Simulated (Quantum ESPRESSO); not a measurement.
**Relaxation of cell and atoms of ZrCdF4 (part 1 of 2)**

The run: relaxation of cell and atoms of ZrCdF4 (6 atoms in the cell). Method and program: Kohn-Sham DFT of a periodic cell, PBE with D3(BJ), unnamed-code NC SR PBE, no spin polarisation (Quantum ESPRESSO 7.5).

The structure was made by swapping elements on the sites of another compound; it need not be a known phase.

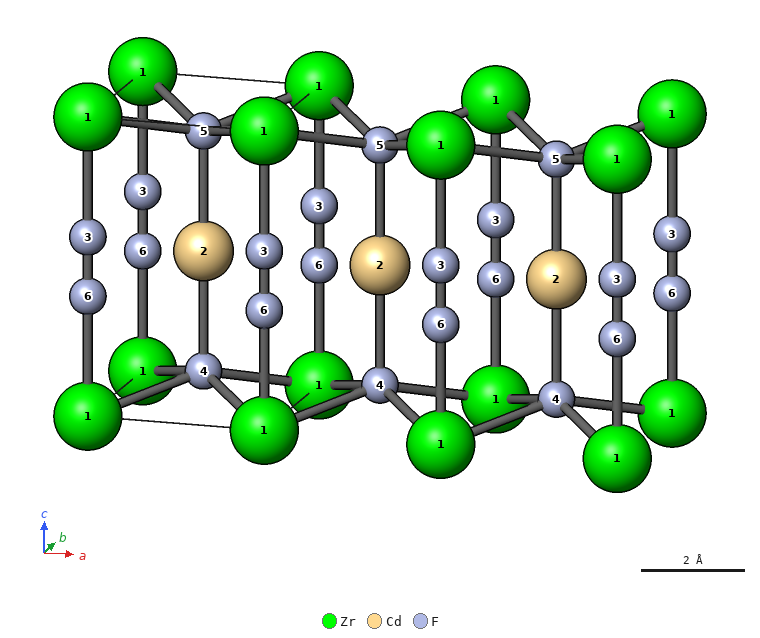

**Figure 1.** The structure (ball-and-stick view of the cell of the calculation, repeated 3 × 1 × 1, seen slightly off an axis; atoms are numbered from 1 in the order of the input). An atom can appear more than once, as a periodic image.

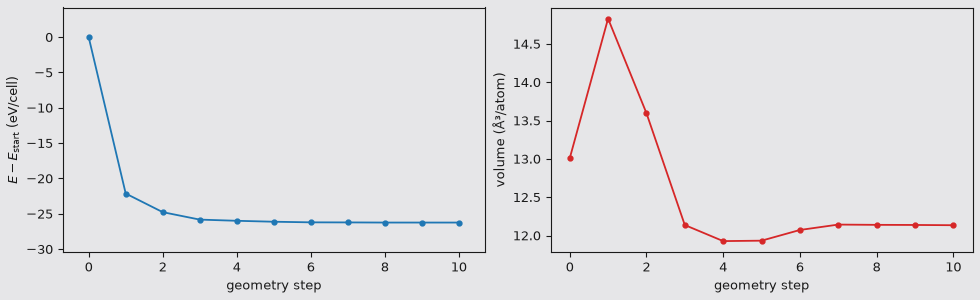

**Figure 2.** Progress of the relaxation, step by step (steps are counted from 0).

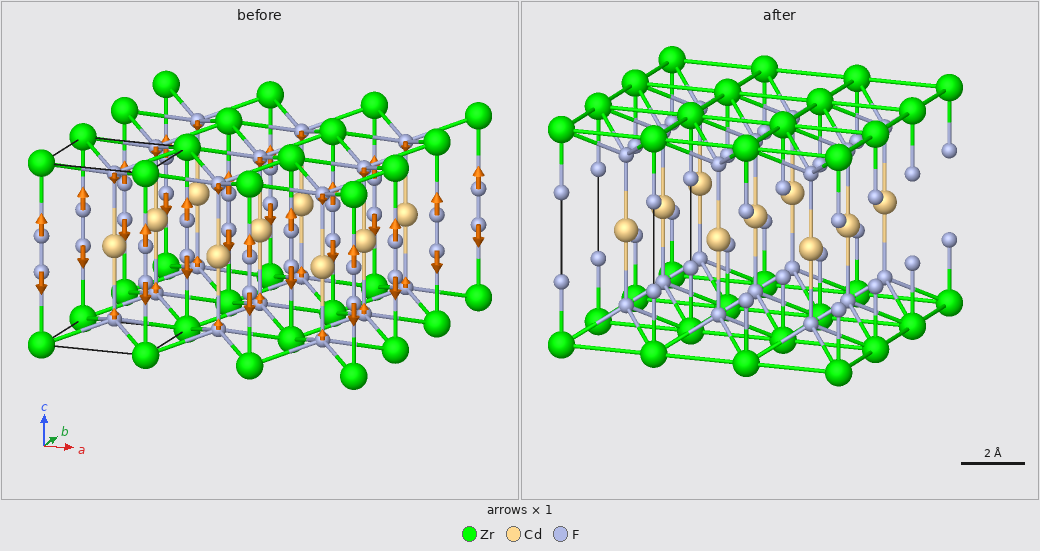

**Figure 3.** Before (left) and after (right) the relaxation, at one scale (ball-and-stick view of the cell of the calculation, repeated 3 × 3 × 1, seen slightly off an axis). The orange arrows give the displacements (without the part carried along by the change of the cell), at true length. The largest moves relative to the cell, 0.77 Å, are those of F3 and F6. Zr and Cd stay in place. Cell: a = b 3.598 → 3.193 Å (−11.2 %), c 6.029 → 7.140 Å (+18.4 %). Volume −6.7 %. Among the contacts that change: F3–F6 1.198 → 2.962 Å, F4–F5 1.198 → 2.148 Å, Zr1–Zr1 3.598 → 3.193 Å, Zr1–F3 2.416 → 2.089 Å. Bonds break: F3–F6 (1.20 → 2.96 Å), F4–F5 (1.20 → 2.15 Å). Among the angles that change: Zr1–F5–Zr1 153.5° → 129.1°, Zr1–F5–Cd2 103.2° → 115.4°, Zr1–F5–Zr1 87.0° → 79.4°. The space group stays P4/mmm (No. 123). Over 10 geometry steps the energy falls by 26.236 eV per cell of the calculation. Largest force component: 31 eV/Å at the start, 0.0025 eV/Å at the end. (Atoms are counted from 1 in the order of the input.)

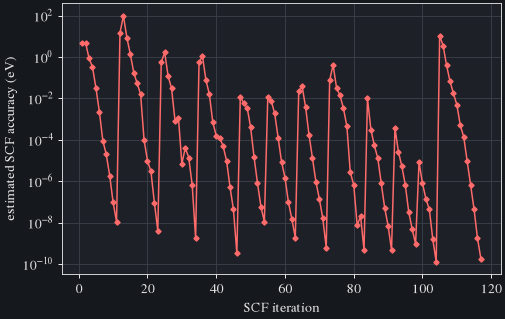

**Figure 4.** Convergence of the self-consistent field: estimated SCF accuracy against the iteration. The field takes 117 iterations in all.

The input that produced these results follows, with the program's output.

### Input file
```
&CONTROL
  calculation = 'vc-relax'
  prefix = 'pwscf'
  outdir = './tmp'
  pseudo_dir = './pseudo'
  tprnfor = .true.
  tstress = .true.
  disk_io = 'low'
  nstep = 40
  forc_conv_thr = 0.0004
  etot_conv_thr = 1d-05
/
&SYSTEM
  ibrav = 0
  nat = 6
  ntyp = 3
  ecutwfc = 97
  nbnd = 40
  occupations = 'smearing'
  smearing = 'mv'
  degauss = 0.01469973
  vdw_corr = 'grimme-d3'
  dftd3_version = 4
/
&ELECTRONS
  conv_thr = 1.2d-09
  electron_maxstep = 120
  mixing_beta = 0.5
/
&IONS
  ion_dynamics = 'bfgs'
/
&CELL
  cell_dynamics = 'bfgs'
  press = 0
  press_conv_thr = 0.3
/
ATOMIC_SPECIES
Zr    91.2240 Zr.upf
Cd   112.4140 Cd.upf
F     18.9984 F.upf
CELL_PARAMETERS bohr
   6.7990715319    0.0000000000    0.0000000000
   0.0000000000    6.7990715319    0.0000000000
   0.0000000000    0.0000000000   11.3926320631
ATOMIC_POSITIONS bohr
Zr     0.0000000000    0.0000000000    0.0000000000
Cd     3.3995357660    3.3995357660    5.6963160316
F      0.0000000000    0.0000000000    6.8279007178
F      3.3995357660    3.3995357660    1.1318238176
F      3.3995357660    3.3995357660   10.2608082455
F      0.0000000000    0.0000000000    4.5647313453
K_POINTS automatic
3 3 2 0 0 0
```

Launched with:
```bash
OMP_NUM_THREADS=1 pw.x -in pw.in > pw.out
```

### Log
```
This program is part of the open-source Quantum ESPRESSO suite
     for quantum simulation of materials; please cite
         "P. Giannozzi et al., J. Phys.:Condens. Matter 21 395502 (2009);
         "P. Giannozzi et al., J. Phys.:Condens. Matter 29 465901 (2017);
         "P. Giannozzi et al., J. Chem. Phys. 152 154105 (2020);
          URL
     in publications or presentations arising from this work. More details at

     Message from routine setup:
     using ibrav=0 with symmetry is DISCOURAGED, use correct ibrav instead

     G-vector sticks info
     --------------------
     sticks:   dense  smooth     PW     G-vecs:    dense   smooth      PW
     Sum        1433    1433    401                68095    68095    9925

     Using Slab Decomposition

     bravais-lattice index     =            0
     lattice parameter (alat)  =       6.7991  a.u.
     unit-cell volume          =     526.6515 (a.u.)^3
     number of atoms/cell      =            6
     number of atomic types    =            3
     number of electrons       =        60.00
     number of Kohn-Sham states=           40
     kinetic-energy cutoff     =      97.0000  Ry
     charge density cutoff     =     388.0000  Ry
     scf convergence threshold =      1.2E-09
     mixing beta               =       0.5000
     number of iterations used =            8  plain     mixing
     energy convergence thresh.=      1.0E-05
     force convergence thresh. =      4.0E-04
     press convergence thresh. =      3.0E-01
     Exchange-correlation= PBE
                           (   1   4   3   4   0   0   0)
     nstep                     =           40

     celldm(1)=   6.799072  celldm(2)=   0.000000  celldm(3)=   0.000000
     celldm(4)=   0.000000  celldm(5)=   0.000000  celldm(6)=   0.000000

     crystal axes: (cart. coord. in units of alat)
               a(1) = (   1.000000   0.000000   0.000000 )
               a(2) = (   0.000000   1.000000   0.000000 )
               a(3) = (   0.000000   0.000000   1.675616 )

     reciprocal axes: (cart. coord. in units 2 pi/alat)
               b(1) = (  1.000000  0.000000  0.000000 )
               b(2) = (  0.000000  1.000000  0.000000 )
               b(3) = (  0.000000  0.000000  0.596795 )

     PseudoPot. # 1 for Zr read from file:
     Zr.upf
     Pseudo is Norm-conserving + core correction, Zval = 12.0
    unnamed make-channels, of a published file: Generated using ONCVPSP code by D. R.
     Using radial grid of 1622 points,  6 beta functions with:
                l(1) =   0
                l(2) =   0
                l(3) =   1
                l(4) =   1
                l(5) =   2
                l(6) =   2

     PseudoPot. # 2 for Cd read from file:
     Cd.upf
     Pseudo is Norm-conserving + core correction, Zval = 20.0
    unnamed make-channels, of a published file: Generated using ONCVPSP code by D. R.
     Using radial grid of 1368 points,  7 beta functions with:
                l(1) =   0
                l(2) =   0
                l(3) =   1
                l(4) =   1
                l(5) =   2
                l(6) =   2
                l(7) =   3

     PseudoPot. # 3 for F  read from file:
     F.upf
     Pseudo is Norm-conserving + core correction, Zval =  7.0
    unnamed make-channels, of a published file: Generated using ONCVPSP code by D. R.
     Using radial grid of  832 points,  5 beta functions with:
                l(1) =   0
                l(2) =   0
                l(3) =   1
                l(4) =   1
                l(5) =   2

     atomic species   valence    mass     pseudopotential
     Zr               12.00    91.22400     Zr( 1.00)
     Cd               20.00   112.41400     Cd( 1.00)
     F                 7.00    18.99840     F ( 1.00)

     16 Sym. Ops., with inversion, found

   Cartesian axes

     site n.     atom                  positions (alat units)
         1        Zr     tau(   1) = (   0.0000000   0.0000000   0.0000000  )
         2        Cd     tau(   2) = (   0.5000000   0.5000000   0.8378079  )
         3        F      tau(   3) = (   0.0000000   0.0000000   1.0042402  )
         4        F      tau(   4) = (   0.5000000   0.5000000   0.1664674  )
         5        F      tau(   5) = (   0.5000000   0.5000000   1.5091484  )
         6        F      tau(   6) = (   0.0000000   0.0000000   0.6713757  )

     --------------------------------------------
     DFT-D3 Dispersion Correction (3-body terms):
     --------------------------------------------
       Reference C6 values for interpolation:

         atom   Coordination number   C6
         F          0.000            19.38
         F          0.998            14.27
         Zr         0.000          3645.44
         Zr         1.935          1137.36
         Zr         3.911           917.38
         Cd         0.000           936.38
         Cd         1.954           526.90

       Values used:

         atom   Coordination number  R0_AB[au]  C6      C8
         Zr        10.592            3.836    917.38 152111.45
         Cd         5.800            3.271    526.90  49267.81
         F          3.210            2.173     14.27    244.15
         F          4.206            2.173     14.27    244.15
         F          4.206            2.173     14.27    244.15
         F          3.210            2.173     14.27    244.15

         Molecular C6 ( Ry / a.u.^6 ) =      4451.57

     number of k points=     6  Marzari-Vanderbilt smearing, width (Ry)=  0.0147
                       cart. coord. in units 2pi/alat
        k(    1) = (   0.0000000   0.0000000   0.0000000), wk =   0.1111111
        k(    2) = (   0.0000000   0.0000000  -0.2983977), wk =   0.1111111
        k(    3) = (   0.0000000   0.3333333   0.0000000), wk =   0.4444444
        k(    4) = (   0.0000000   0.3333333  -0.2983977), wk =   0.4444444
        k(    5) = (   0.3333333   0.3333333   0.0000000), wk =   0.4444444
        k(    6) = (   0.3333333   0.3333333  -0.2983977), wk =   0.4444444

     Dense  grid:    68095 G-vectors     FFT dimensions: (  45,  45,  72)

     Initial potential from superposition of free atoms

     starting charge      59.9974, renormalised to      60.0000
     Starting wfcs are   36 randomized atomic wfcs +    4 random wfcs

     Self-consistent Calculation

     iteration #  1     ecut=    97.00 Ry     beta= 0.50
     Davidson diagonalization with overlap
     ethr =  1.00E-02,  avg # of iterations =  5.2

     Threshold (ethr) on eigenvalues was too large:
     Diagonalizing with lowered threshold

     Davidson diagonalization with overlap
     ethr =  6.11E-04,  avg # of iterations =  1.3

     total energy              =    -650.84234030 Ry
     estimated scf accuracy    <       0.36326699 Ry
```

Timing: the PBE+D3(BJ) cell relaxation behind this (6 atoms in its input) needed 8.1 min (wall time) on one thread of Intel Xeon Platinum 8259CL (Skylake/Cascade Lake). The host was shared with other jobs.
